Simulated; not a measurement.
# Pb: field-gradient calculation

- system: Pb (R-3m, 2 atoms in the cell)
- method: DFT, LDA, PAW with the program's default frozen-core files, scalar-relativistic, no spin polarisation

The structure derives from a Materials Project entry. It belongs to a series of runs on one base structure; here: equal xy, yz and zx shear strains of +3 %, PAW files. Figures and captions count atoms from 1; the log counts them from 0 in places.

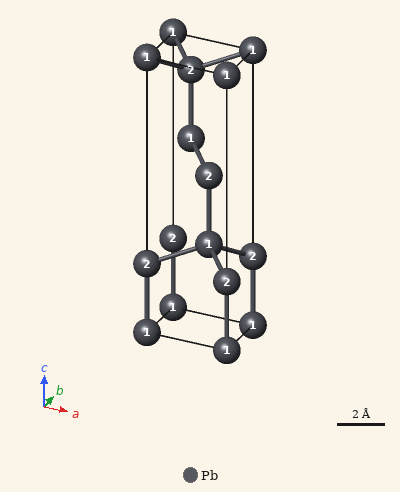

The structure as given in the input (ball-and-stick view of the cell 3 times as large as that of the calculation, set on its symmetry axes, seen slightly off an axis; atoms are numbered from 1 in the order of the input).

Input
```yaml
crystal:
  lattice:
    - [0.1031700017, 3.4905850563, 3.4905850563]
    - [3.4905850563, 0.1031700017, 3.4905850563]
    - [3.4905850563, 3.4905850563, 0.1031700017]
  atoms:
    - { symbol: Pb, position: [0.0, 0.0, 0.0] }
    - { symbol: Pb, position: [0.25, 0.25, 0.25] }
kpoints:
  mp_grid: { grid: [8, 8, 8] }
scf:
  occupations: { method: fermi_dirac, width: 0.05 }
hamiltonian:
  xc: lda
  pseudopotentials: { kind: paw }
output:
  forces: true
  stress: true
  eigenvalues: true
  efg: { contact_densities: true }
  write_density: true
  write_potential: true
  elf: true
  volumetric_format: npy
```

Hardware: 1 thread of Intel Xeon (Sapphire Rapids), 64 GiB of memory available, shared host.

Launch command:
```bash
dft run input.yaml --threads 1 --pin off --max-ram 3072MiB --backend cpu --events-out ev --progress --plain --runs-dir out
```

What the program printed
```
Pb: output.efg is read without spin–orbit coupling, which moves field gradients at and beside such atoms by some per cent and up to a factor of two; PAW files take it under magnetization.noncollinear and magnetization.spin_orbit
Engine: dft, x86_64-unknown-linux-gnu
Pseudopotentials: kind: paw
Pseudopotential: Pb, paw, valence charge 14, recommended cutoff 420 eV (normal), Pb.paw
Functional definition: SPW92
  exchange = slater_x
  correlation = pw_c
Crystal: 2 atoms, lattice volume = 81.290 Å³
Basis set: ecut = 420 eV, 1549 PW (Γ)
Bands: 18, of which v1, the nominal top of the filled ones, is band 14 counted from 1 (13 counted from 0)
Symmetry: 12 space group operations
Space group: R-3m (ITA 166), of the structure as read, at distance tolerance 4.3e-5 Å
k-points: 65 of 512
Non-local potential: Pb, projectors of the file, l = 0: 2, l = 1: 2, l = 2: 2, l = 3: 2
PAW form: soft (Blöchl's): semilocal exchange-correlation on the pseudo side does not see the compensation charge
PAW frozen core: Pb, regenerated for the run's functional, and the local potential with it (the file was generated under x = pbe(κ = 0.804, μ = 0.2195149727645171), c = pbe(β = 0.06672455060314922))
PAW one-centre angular grid: Pb, 590 points (default); XC on 64 Gauss nodes
Initial density: superposition of atomic densities (neutral atoms: chi_scale 0, normalization atom), corrected by the library's trained network
Initial wavefunctions: pseudopotential atomic-orbital guess
Functional: x = slater, c = lda
SCF iter   1: F=—  HF=-23204.067127 eV  |F-HF|=—  |Δ(HF+E_count)|=         —  Δρ=4.01e-3  dr2=9.79e-3  ethr=1.77e-3  ⟨swp⟩=6.0  Hψ=6136  notcnv=0
preconditioner: auto → Kerker (q_TF=auto, 2.284 Å⁻¹)  [metal: Δε(μ)=0.041 eV  Ē_g=16.631 eV  σ=0.050 eV  W_gap=0.20  n_scr=14 (ndim 8)  ℏωp=21.8 eV  f_vac=0.117  D(μ)=0.50/eV (n_scr^D=0)]
SCF iter   2: F=—  HF=-23204.063883 eV  |F-HF|=—  |Δ(HF+E_count)|=   3.24e-3  Δρ=1.86e-3  dr2=2.44e-3  ethr=3.50e-5  ⟨swp⟩=2.6  Hψ=2569  notcnv=0
SCF iter   3: F=—  HF=-23204.063043 eV  |F-HF|=—  |Δ(HF+E_count)|=   8.40e-4  Δρ=2.72e-4  dr2=1.08e-4  ethr=8.70e-6  ⟨swp⟩=2.0  Hψ=1990  notcnv=0
SCF iter   4: F=—  HF=-23204.063085 eV  |F-HF|=—  |Δ(HF+E_count)|=   4.28e-5  Δρ=1.34e-4  dr2=3.54e-5  ethr=3.86e-7  ⟨swp⟩=2.0  Hψ=1420  notcnv=0
SCF iter   5: F=—  HF=-23204.063085 eV  |F-HF|=—  |Δ(HF+E_count)|=   6.81e-7  Δρ=3.60e-5  dr2=2.59e-6  ethr=1.26e-7  ⟨swp⟩=3.0  Hψ=2095  notcnv=0
SCF iter   6: F=—  HF=-23204.063085 eV  |F-HF|=—  |Δ(HF+E_count)|=   3.96e-7  Δρ=1.17e-5  dr2=1.59e-7  ethr=9.24e-9  ⟨swp⟩=2.0  Hψ=1427  notcnv=0
SCF iter   7: F=-23204.063085 eV  HF=-23204.063085 eV  |F-HF|=7.58e-9  |Δ(HF+E_count)|=   2.27e-8  Δρ=4.88e-6  dr2=1.81e-8  ethr=3.57e-10  ⟨swp⟩=10.8  Hψ=8576  notcnv=0
SCF 1 converged in 7 iterations: F = -23204.063085 eV  dr2 = 1.81e-8
  greatest PAW one-centre occupation: 0.978 electrons in one spin orbital (limit 2), on the Pb atom at site 1 (counted from 0), in its partial waves of l = 2
```

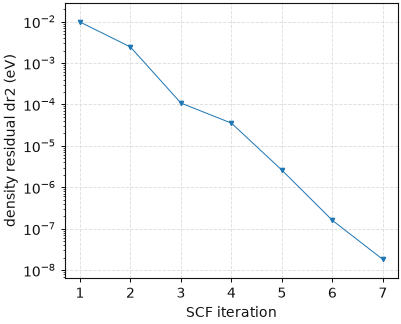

Convergence of the self-consistent field: density residual dr2 against the SCF iteration. The residual falls at every step.

```
SCF converged after 7 iterations
Free energy (F): -23204.063085 eV
Harris-Foulkes:  -23204.063085 eV  (|F-HF|=7.58e-9)
Internal energy: -23204.058976 eV  (E = F + TS)
E sigma→0 (E₀):  -23204.061030 eV
Entropy (-TS):   -0.004109 eV (-2.055 meV/atom)
Fermi energy:    6.752609 eV
--- Per-component energies (eV) ---
  E_band       = -188.779235
  E_kinetic    = 581.979061
  E_local      = -2742.709341  (includes V_loc(G=0)·N_el)
  E_nonlocal   = 707.769750
  E_hartree    = 1105.257477
  E_xc         = -436.694377
  E_vxc        = -265.285507  (∫ρ·V_xc dr)
  E_paw        = -20209.696120  (= ΣΔE_a)
  E_vpaw       = -681.044487  (= ΣTr[D̂ρ^β])
  E_aug_tail   = 0.000099  (compensation charges beyond the density's cutoff)
  E_ewald      = -2209.810097
  E_core_change = -0.155427  (= ΣΔE_core)
  E_smearing   = -0.004109  (= −TS)
  E_closure    = 0.000000  (closes the sum)
  Σ components = -23204.063085   (vs F -23204.063085, Δ=0.00e0)
--- Forces (eV/Å), atoms counted from 1 ---
  atom   1  Pb     0.16359863     0.16359863     0.16359863
  atom   2  Pb    -0.16359863    -0.16359863    -0.16359863
  max |Σ_I F_I| component: 2.78e-17 eV/Å
--- Stress (GPa, compression-positive) ---
       -0.613434      -0.938028      -0.938028
       -0.938028      -0.613434      -0.938028
       -0.938028      -0.938028      -0.613434
  P = ⅓ Tr σ = -0.6134 GPa (-6.134 kbar)
--- PAW observables at the nuclei: V_zz in 10²¹ V/m², potentials from the cell's mean, atoms counted from 1 ---
  atom   1  Pb V_zz =    +7.645696   η = 0.0000   by run symmetry: allowed
            electrostatic potential = -17476.850545 V   contact ρ = 16468869.353100 e/Å³
  atom   2  Pb V_zz =    +7.645696   η = 0.0000   by run symmetry: allowed
            electrostatic potential = -17476.850545 V   contact ρ = 16468869.353100 e/Å³
--- Band table (eV; the first three rows and the last of 65) ---
  k-point 0: bands = ["-10.4402", "-10.4402", "-10.3334", "-10.3252", "-10.3252", "-9.9448", "-9.8597", "-9.8597", "-9.8579", "-9.8579", "-4.4787", "2.6811", "7.0818", "7.1361", "7.1361", "8.8206", "9.2848", "9.2848"]
  k-point 1: bands = ["-10.4523", "-10.4386", "-10.3602", "-10.3027", "-10.2910", "-9.9526", "-9.9022", "-9.8806", "-9.8419", "-9.8222", "-4.3402", "2.2140", "6.7352", "6.8555", "6.8856", "9.2215", "9.4289", "9.6215"]
  k-point 2: bands = ["-10.4696", "-10.4333", "-10.3772", "-10.2609", "-10.2608", "-9.9630", "-9.9432", "-9.9082", "-9.8312", "-9.7973", "-3.9451", "1.1502", "6.1550", "6.3788", "6.4230", "9.7364", "10.1351", "10.5429"]
  k-point 64: bands = ["-10.4792", "-10.4792", "-10.3268", "-10.2633", "-10.2633", "-9.9807", "-9.9358", "-9.9358", "-9.7882", "-9.7882", "-3.3449", "-0.2479", "5.8653", "6.1292", "6.1292", "10.3306", "10.3306", "12.2053"]
```

File v_z.tsv
```
# z_ang	v_es[eV]	v_tot[eV]
# format = dft-planar-average/11
# xc	lda
# density_cutoff_ev	1680
# datasets	Pb=:simpson_from_first_knot:soft:shift=-2391751
# lattice	0.103170002	3.490585056	3.490585056
# lattice	3.490585056	0.103170002	3.490585056
# lattice	3.490585056	3.490585056	0.103170002
# sites	2
# site	82	0.000000000	0.000000000	0.000000000
# site	82	1.771085029	1.771085029	1.771085029
0.000000	6.440670e-1	-1.007573e1
0.137153	-2.300163e-1	-1.121439e1
0.274306	-1.178353e0	-1.236178e1
0.411459	-1.974077e0	-1.328965e1
0.548612	-2.422489e0	-1.380388e1
0.685765	-2.422489e0	-1.380388e1
0.822918	-1.974077e0	-1.328965e1
0.960072	-1.178353e0	-1.236178e1
1.097225	-2.300163e-1	-1.121439e1
1.234378	6.440670e-1	-1.007573e1
1.371531	1.314472e0	-9.077978e0
1.508684	1.845589e0	-8.157374e0
1.645837	2.405306e0	-7.147050e0
1.782990	3.089047e0	-5.961752e0
1.920143	3.942573e0	-4.578683e0
2.057296	4.987564e0	-3.006736e0
2.194449	6.170620e0	-1.327872e0
2.331602	7.347847e0	2.948833e-1
2.468755	8.326093e0	1.657297e0
2.605908	8.985236e0	2.630783e0
2.743062	9.368511e0	3.252265e0
2.880215	9.600324e0	3.643357e0
3.017368	9.718770e0	3.841498e0
3.154521	9.718770e0	3.841498e0
3.291674	9.600324e0	3.643357e0
3.428827	9.368511e0	3.252265e0
3.565980	8.985236e0	2.630783e0
3.703133	8.326093e0	1.657297e0
3.840286	7.347847e0	2.948833e-1
3.977439	6.170620e0	-1.327872e0
4.114592	4.987564e0	-3.006736e0
4.251745	3.942573e0	-4.578683e0
4.388898	3.089047e0	-5.961752e0
4.526051	2.405306e0	-7.147050e0
4.663205	1.845589e0	-8.157374e0
4.800358	1.314472e0	-9.077978e0
```

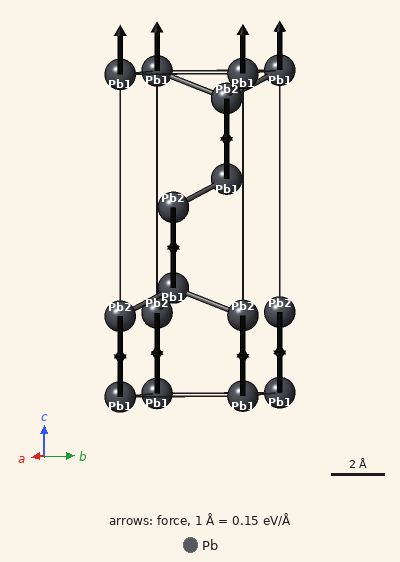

Forces on the atoms as black arrows (ball-and-stick view of the cell 3 times as large as that of the calculation, set on its symmetry axes, seen at an oblique angle; atoms are numbered from 1 in the order of the input). The largest act on Pb1, Pb2 (0.28 eV/Å). The geometry is not a stationary point of this energy.

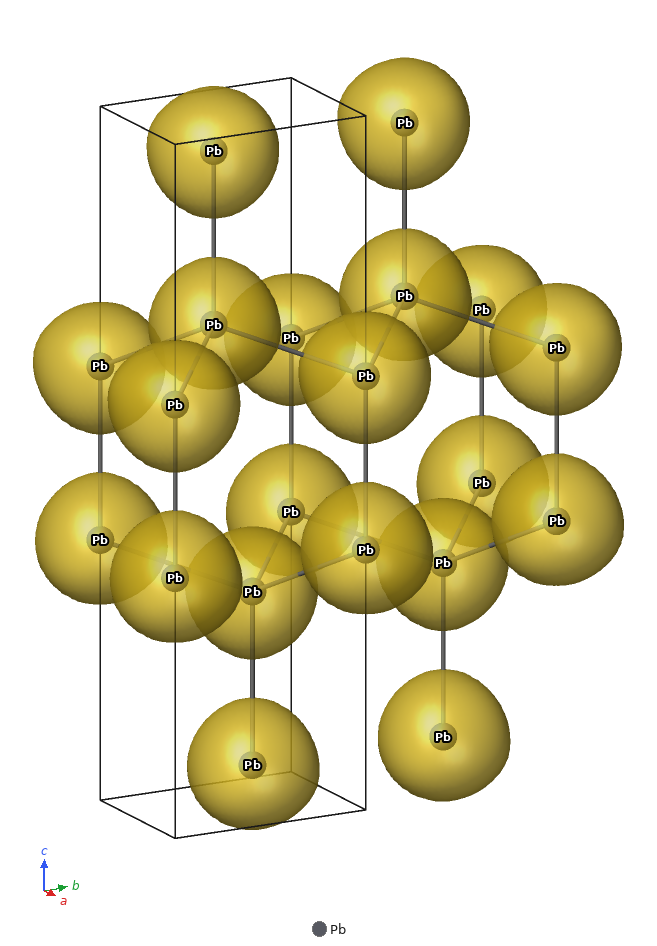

Isosurface of the valence electron density at 0.4 e/Å³ (yellow), seen slightly off an axis. Sticks mark near contacts. The outline is the cell set on symmetry axes. At this value the density breaks into separate islands; it holds about 75 % of the electrons treated as valence (semicore included). It is pinched off along the Pb–Pb (2.95 Å) and Pb–Pb (3.07 Å) contacts. On the grid the lowest density along these lines, outside the cores, is 0.31 e/Å³ (Pb–Pb, 2.95 Å) and 0.26 e/Å³ (Pb–Pb, 3.07 Å). In a PAW calculation such maps are meaningful between the atoms, not at the nuclei.

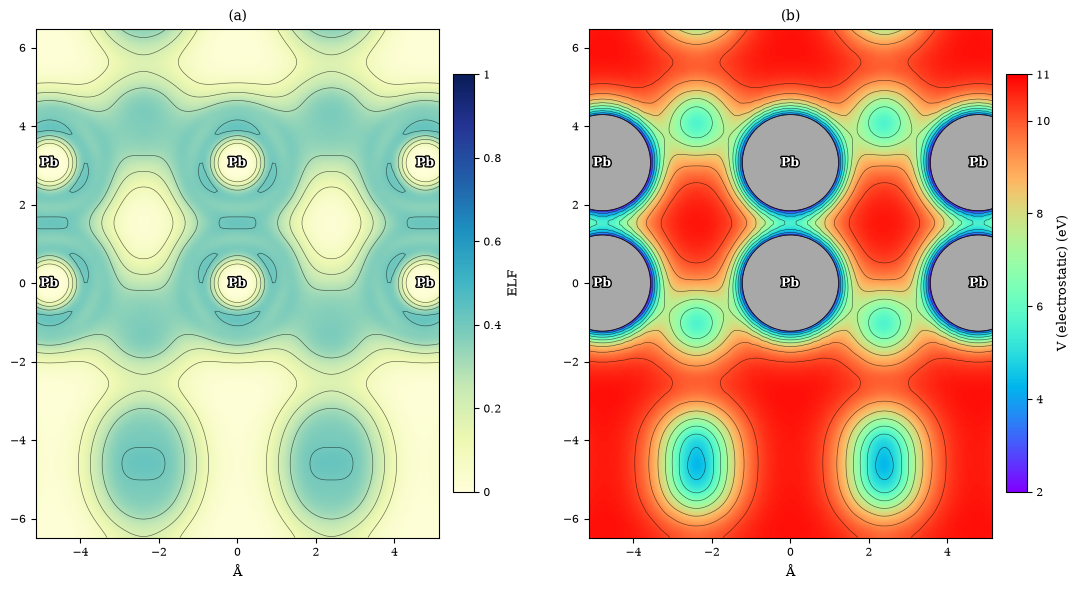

(a) electron localisation function; (b) electrostatic potential (local pseudopotential plus Hartree) felt by an electron on the (100) plane of the conventional cell. Grey discs, where drawn, cover atomic cores. Atoms in the plane: Pb. Pb–Pb (3.07 Å): the ELF is about 0.40 at the midpoint, as expected for nearly free electrons, as in a simple metal. Outside the cores the potential energy rises away from the atoms and is highest about 2.9 Å from the nearest atoms; outside the discs it spans about 8 eV, and its zero is arbitrary.

Results in brief

- outcome: converged
- space group (tolerance 0.01 Å): R-3m (166)
- electrons treated: 28
- free energy: −23204.0631 eV
- Fermi energy: 6.753 eV
- pressure: −0.61 GPa
- field gradient V_zz (10²¹ V/m²): Pb 7.65, Pb 7.65
- largest force (length of the vector): 0.283 eV/Å
- wall time: 6.1 s
- peak memory: 0.48 GiB

Notes

Warnings of the run: the field gradients leave out spin–orbit coupling. Spin–orbit coupling is left out, which matters for Pb.
